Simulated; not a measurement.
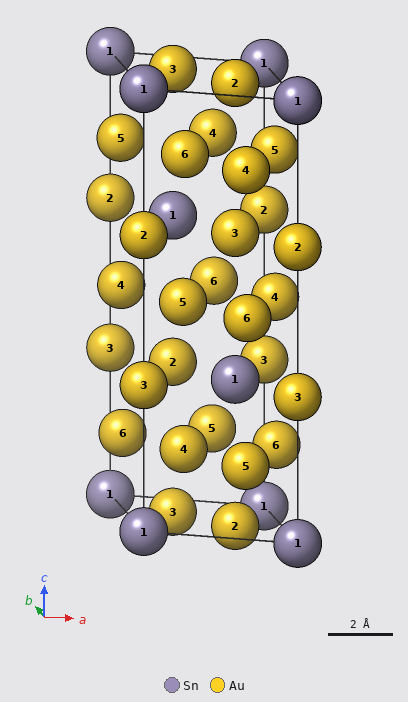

The structure as given in the input (spheres-only view of the cell 3 times as large as that of the calculation, set on its symmetry axes, seen slightly off an axis; atoms are numbered from 1 in the order of the input). An atom can appear more than once, as a periodic image.

## Single-point calculation of SnAu$_{5}$

- system: SnAu$_{5}$ (R32, 6 atoms in the cell)
- method: DFT PBEsol, scalar-relativistic, plane waves, PAW, no spin polarisation

The structure derives from an entry of the Crystallography Open Database. It belongs to a series of runs on one base structure; here: extra bands: 2 bands. Figures and captions count atoms from 1; the log counts them from 0 in places.

## Input
```yaml
crystal:
  lattice:
    - [2.5459997064, 1.4699336158, 4.77767]
    - [-2.5459997064, 1.4699336158, 4.77767]
    - [0.0, -2.9398672317, 4.77767]
  atoms:
    - { symbol: Sn, position: [0.0, 0.0, 0.0] }
    - { symbol: Au, position: [0.6693, 0.6693, 0.6693] }
    - { symbol: Au, position: [0.3307, 0.3307, 0.3307] }
    - { symbol: Au, position: [0.5, 0.17365, 0.82635] }
    - { symbol: Au, position: [0.82635, 0.5, 0.17365] }
    - { symbol: Au, position: [0.17365, 0.82635, 0.5] }
basis:
  ecutwfc: 420
kpoints:
  mp_grid: { grid: [12, 12, 12] }
hamiltonian:
  xc: pbesol
scf:
  occupations: { method: fermi_dirac, width: 0.2 }
  n_extra_bands: 2
output:
  forces: true
  stress: true
  eigenvalues: true
```

Launch command:
```bash
dft run input.yaml --threads 1 --pin off --max-ram 2560MiB --backend cpu --events-out ev --progress --plain --runs-dir out
```

## The program's output
```
scf.n_extra_bands = 2 over 55 filled bands (N_el = 109.0): the run solves 57 bands
Engine: dft, x86_64-unknown-linux-gnu
Pseudopotentials: kind: paw
Pseudopotential: Sn, paw, valence charge 14, recommended cutoff 420 eV (normal), Sn.paw
Pseudopotential: Au, paw, valence charge 19, recommended cutoff 420 eV (normal), Au.paw
Functional definition: PBEsol
  exchange = pbesol_x
  correlation = pbesol_c
Crystal: 6 atoms, lattice volume = 107.281 Å³
Basis set: ecut = 420 eV, 2121 PW (Γ), exchange–correlation on 80×80×80 points (8 copies of the dense FFT grid, shifted against one another)
Bands: 57, of which v1, the nominal top of the filled ones, is band 55 counted from 1 (54 counted from 0)
Symmetry: 6 space group operations
Space group: R32 (ITA 155), of the structure as read, at distance tolerance 4.8e-5 Å
k-points: 189 of 1728 (time reversal used)
Non-local potential: Sn, projectors of the file, l = 0: 2, l = 1: 2, l = 2: 2, l = 3: 2
Non-local potential: Au, projectors of the file, l = 0: 3, l = 1: 2, l = 2: 2, l = 3: 1
PAW form: soft (Blöchl's): semilocal exchange-correlation on the pseudo side does not see the compensation charge
PAW frozen core: Sn, regenerated for the run's functional, and the local potential with it (the file was generated under x = pbe(κ = 0.804, μ = 0.2195149727645171), c = pbe(β = 0.06672455060314922))
PAW frozen core: Au, regenerated for the run's functional, and the local potential with it (the file was generated under x = pbe(κ = 0.804, μ = 0.2195149727645171), c = pbe(β = 0.06672455060314922))
PAW one-centre angular grid: Sn, 590 points (default); XC on 64 Gauss nodes
PAW one-centre angular grid: Au, 590 points (default); XC on 64 Gauss nodes
Initial density: superposition of atomic densities (neutral atoms: chi_scale 0, normalization atom), corrected by the library's trained network
Initial wavefunctions: pseudopotential atomic-orbital guess
Functional: x = pbesol(κ = 0.804, μ = 0.12345679012345678), c = pbesol(β = 0.046)
SCF iter   1: F=—  HF=-70985.719294 eV  |F-HF|=—  |Δ(HF+E_count)|=         —  Δρ=5.55e-3  dr2=2.63e-2  ethr=1.77e-3  ⟨swp⟩=4.7  Hψ=34911  notcnv=0
preconditioner: auto → Kerker (q_TF=auto, 2.736 Å⁻¹)  [metal: Δε(μ)=0.014 eV  Ē_g=8.439 eV  σ=0.200 eV  W_gap=0.02  n_scr=34 (ndim 8)  ℏωp=29.8 eV  f_vac=0.000  D(μ)=1.76/eV (n_scr^D=14)]
SCF iter   2: F=—  HF=-70985.714307 eV  |F-HF|=—  |Δ(HF+E_count)|=   4.99e-3  Δρ=2.53e-3  dr2=4.60e-3  ethr=2.42e-5  ⟨swp⟩=2.0  Hψ=19191  notcnv=0
SCF iter   3: F=—  HF=-70985.713292 eV  |F-HF|=—  |Δ(HF+E_count)|=   1.02e-3  Δρ=6.13e-4  dr2=3.15e-4  ethr=4.22e-6  ⟨swp⟩=2.1  Hψ=16951  notcnv=0
SCF iter   4: F=—  HF=-70985.713256 eV  |F-HF|=—  |Δ(HF+E_count)|=   3.57e-5  Δρ=1.17e-4  dr2=3.54e-5  ethr=2.89e-7  ⟨swp⟩=2.0  Hψ=21061  notcnv=0
SCF iter   5: F=—  HF=-70985.713243 eV  |F-HF|=—  |Δ(HF+E_count)|=   1.32e-5  Δρ=4.06e-5  dr2=3.79e-6  ethr=3.25e-8  ⟨swp⟩=2.0  Hψ=17518  notcnv=0
SCF iter   6: F=—  HF=-70985.713241 eV  |F-HF|=—  |Δ(HF+E_count)|=   1.46e-6  Δρ=1.51e-5  dr2=2.91e-7  ethr=3.48e-9  ⟨swp⟩=2.0  Hψ=17436  notcnv=0
SCF iter   7: F=-70985.713241 eV  HF=-70985.713241 eV  |F-HF|=1.18e-8  |Δ(HF+E_count)|=   6.31e-8  Δρ=3.26e-6  dr2=1.81e-8  ethr=9.17e-11  ⟨swp⟩=5.5  Hψ=42521  notcnv=0
SCF 1 converged in 7 iterations: F = -70985.713241 eV  dr2 = 1.81e-8
  greatest PAW one-centre occupation: 1.001 electrons in one spin orbital (limit 2), on the Au atom at site 5 (counted from 0), in its partial waves of l = 0
```

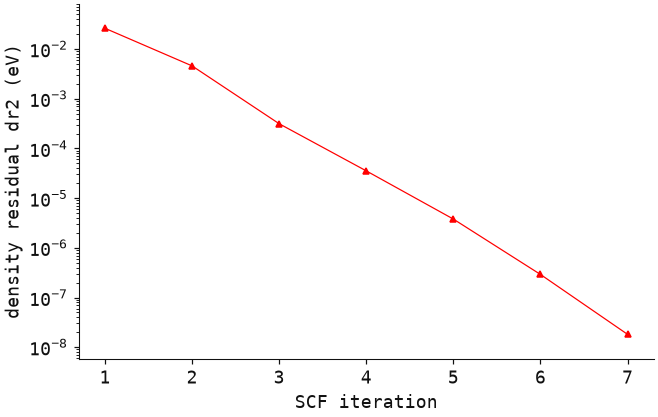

Convergence of the self-consistent field: density residual dr2 against the SCF iteration. The residual falls at every step.

```
SCF converged after 7 iterations
Free energy (F): -70985.713241 eV
Harris-Foulkes:  -70985.713241 eV  (|F-HF|=1.18e-8)
Internal energy: -70985.480005 eV  (E = F + TS)
E sigma→0 (E₀):  -70985.596623 eV
Entropy (-TS):   -0.233236 eV (-38.873 meV/atom)
Fermi energy:    19.299072 eV
--- Per-component energies (eV) ---
  E_band       = -1152.151832
  E_kinetic    = 3212.377668
  E_local      = -9587.401234  (includes V_loc(G=0)·N_el)
  E_nonlocal   = 356.810243
  E_hartree    = 4256.373500
  E_xc         = -1513.206059
  E_vxc        = -1471.475042  (∫ρ·V_xc dr)
  E_paw        = -51895.131498  (= ΣΔE_a)
  E_vpaw       = -2175.212038  (= ΣTr[D̂ρ^β])
  E_aug_tail   = 0.006930  (compensation charges beyond the density's cutoff)
  E_ewald      = -15817.141790
  E_core_change = 1.832235  (= ΣΔE_core)
  E_smearing   = -0.233236  (= −TS)
  E_closure    = 0.000000  (closes the sum)
  Σ components = -70985.713241   (vs F -70985.713241, Δ=0.00e0)
--- Forces (eV/Å), atoms counted from 1 ---
  atom   1  Sn     0.00000000    -0.00000000     0.00000000
  atom   2  Au     0.00000000    -0.00000000     0.07686165
  atom   3  Au     0.00000000     0.00000000    -0.07686165
  atom   4  Au     0.03710487    -0.06426752    -0.00000000
  atom   5  Au     0.03710487     0.06426752     0.00000000
  atom   6  Au    -0.07420974     0.00000000     0.00000000
  max |Σ_I F_I| component: 6.94e-17 eV/Å
--- Stress (GPa, compression-positive) ---
        0.156503       0.000000      -0.000000
        0.000000       0.156503       0.000000
        0.000000       0.000000      -0.026296
  P = ⅓ Tr σ = 0.0956 GPa (0.956 kbar)
--- Band table (eV; the first three rows and the last of 189) ---
  k-point 0: bands = ["-86.5058", "-86.5012", "-86.4031", "-86.3964", "-86.3964", "-37.9661", "-37.9661", "-37.9399", "-37.9005", "-37.9005", "-37.8917", "-37.8399", "-37.8399", "-37.8367", "-37.7983", "-37.7983", "-37.7928", "-37.7566", "-37.7140", "-37.7140", "-2.3693", "-2.3631", "-2.3631", "-2.3569", "-2.3569", "8.2445", "11.8220", "13.1258", "13.1258", "13.1664", "13.3381", "13.3381", "13.5656", "14.1809", "14.2847", "14.2847", "14.4517", "14.4517", "14.5619", "14.7706", "14.7706", "15.0325", "15.0976", "15.0976", "15.5079", "15.5079", "16.2238", "16.2238", "16.6047", "16.6793", "16.6793", "16.9710", "18.5697", "20.5272", "20.5272", "20.9734", "21.4005"]
  k-point 1: bands = ["-86.5057", "-86.5013", "-86.4030", "-86.3965", "-86.3965", "-37.9671", "-37.9648", "-37.9386", "-37.9011", "-37.8999", "-37.8921", "-37.8453", "-37.8404", "-37.8323", "-37.7992", "-37.7968", "-37.7897", "-37.7564", "-37.7169", "-37.7147", "-2.3690", "-2.3637", "-2.3633", "-2.3574", "-2.3563", "8.3113", "11.8600", "12.9385", "13.0597", "13.1233", "13.2671", "13.4915", "13.7276", "14.0255", "14.1806", "14.3377", "14.4113", "14.4628", "14.6470", "14.7613", "14.8146", "15.0016", "15.1346", "15.2036", "15.4632", "15.5110", "15.9988", "16.2497", "16.5348", "16.6693", "16.7069", "17.3229", "18.5619", "19.9509", "20.2893", "21.0150", "21.2390"]
  k-point 2: bands = ["-86.5055", "-86.5015", "-86.4026", "-86.3967", "-86.3966", "-37.9687", "-37.9619", "-37.9350", "-37.9025", "-37.8990", "-37.8931", "-37.8512", "-37.8419", "-37.8288", "-37.7998", "-37.7933", "-37.7827", "-37.7556", "-37.7250", "-37.7170", "-2.3680", "-2.3650", "-2.3637", "-2.3580", "-2.3558", "8.5076", "11.9415", "12.6506", "12.9081", "13.0787", "13.2357", "13.6190", "13.7751", "13.8751", "14.1680", "14.2539", "14.3664", "14.5158", "14.6654", "14.7977", "14.9323", "15.0338", "15.2104", "15.2768", "15.3714", "15.4895", "15.8093", "16.2909", "16.4917", "16.6411", "16.7468", "17.7922", "18.3693", "19.3724", "19.7660", "21.0069", "21.1964"]
  k-point 188: bands = ["-86.5056", "-86.5012", "-86.4032", "-86.3964", "-86.3964", "-37.9620", "-37.9620", "-37.8979", "-37.8979", "-37.8774", "-37.8765", "-37.8578", "-37.8440", "-37.8440", "-37.8200", "-37.7997", "-37.7997", "-37.7870", "-37.7152", "-37.7152", "-2.3660", "-2.3642", "-2.3642", "-2.3558", "-2.3558", "9.4386", "10.9029", "13.0322", "13.0322", "13.2536", "13.2536", "13.4247", "13.5760", "13.8759", "14.0431", "14.0431", "14.4065", "14.4089", "14.4441", "14.4441", "14.9862", "14.9862", "15.0721", "15.0721", "15.1254", "16.0328", "16.0328", "16.3527", "16.3527", "16.4413", "16.4413", "16.5696", "18.4505", "20.1899", "20.1899", "20.6595", "21.2310"]
```

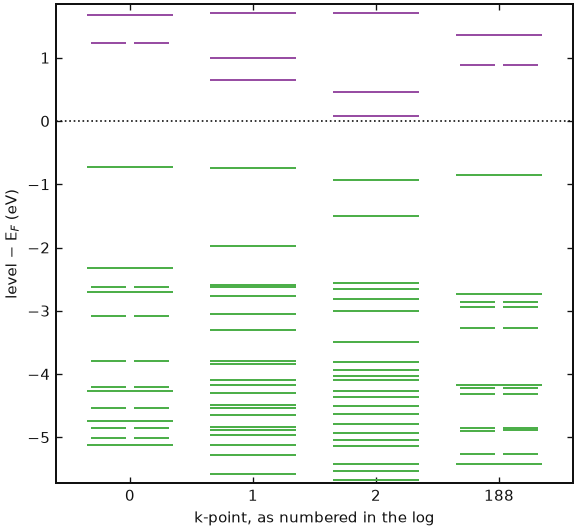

Kohn–Sham levels near the Fermi level (dotted) at the few k-points that the log prints; levels within 0.02 eV of each other stand side by side. The system is metallic on the full mesh.

## Results in brief

| quantity | value |
| --- | --- |
| outcome | converged |
| space group (tolerance 0.01 Å) | R32 (155) |
| electrons treated | 109 |
| free energy | −70985.7132 eV |
| Fermi energy | 19.299 eV |
| gap on the k-point mesh | none (metallic) |
| pressure | 0.10 GPa |
| largest force (length of the vector) | 0.077 eV/Å |
| hardware | 1 thread of Intel Xeon @ 2.70GHz, 189 GiB of memory available, shared host |
| wall time | 1.9 min |
| peak memory | 1 GiB |

## Remarks

Spin–orbit coupling is left out, which matters for Au.
